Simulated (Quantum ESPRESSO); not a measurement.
# The Cu K edge of ZnCu

ZnCu, cubic, space group Pm3̄m (No. 221), with a = 2.945 Å. The nearest neighbours of the Cu atom in question are eight Zn at 2.55 Å and six Cu at 2.94 Å. Quantum ESPRESSO's XSpectra gave the spectrum, with PBE and dipole transitions into the empty bands. One of the 16 atoms of the repeated cell carries a core hole, and the excited electron sits in the lowest empty state. The lines are broadened by a Lorentzian of 0.78 eV half width that widens to 1.75 eV at 25 eV.

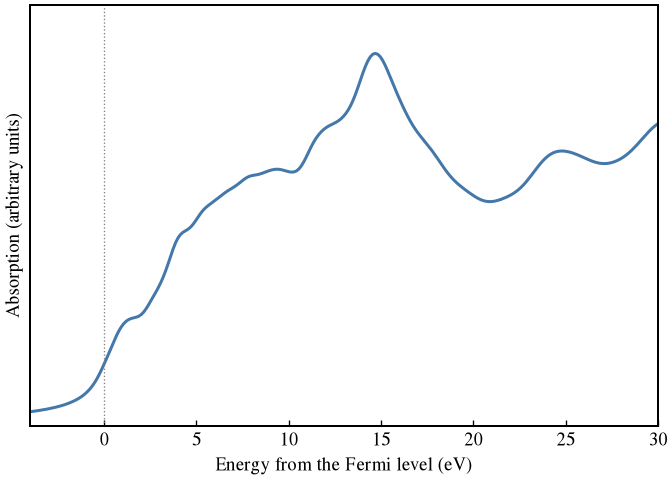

The curve peaks 14.7 eV above the Fermi level; a further maximum stands at 24.8 eV. It climbs through half its greatest height at 4.0 eV. The cell is small for a core hole: its images are 5.9 Å away.

Values given without a source come from calculations.

Measured cost of the runs behind these results (PBE, ZnCu, cutoff 60 Ry), all on 4 MPI ranks of Arm Neoverse V2, shared host:

| program | run | atoms | k-mesh | core hole | wall time |
| --- | --- | --- | --- | --- | --- |
| Quantum ESPRESSO's pw.x | SCF | 2 | 9×9×9 | – | 4.8 s |
| Quantum ESPRESSO's pw.x | SCF | 16 | 5×5×5 | XCH | 2.3 min |
| Quantum ESPRESSO's xspectra.x | absorption spectrum | 16 | 4×4×4 | XCH | 1.9 min |

Each time is that of one step. Some steps read the files of earlier runs, which need not all be listed here.

[This study's Quantum ESPRESSO runs used version 7.5.]
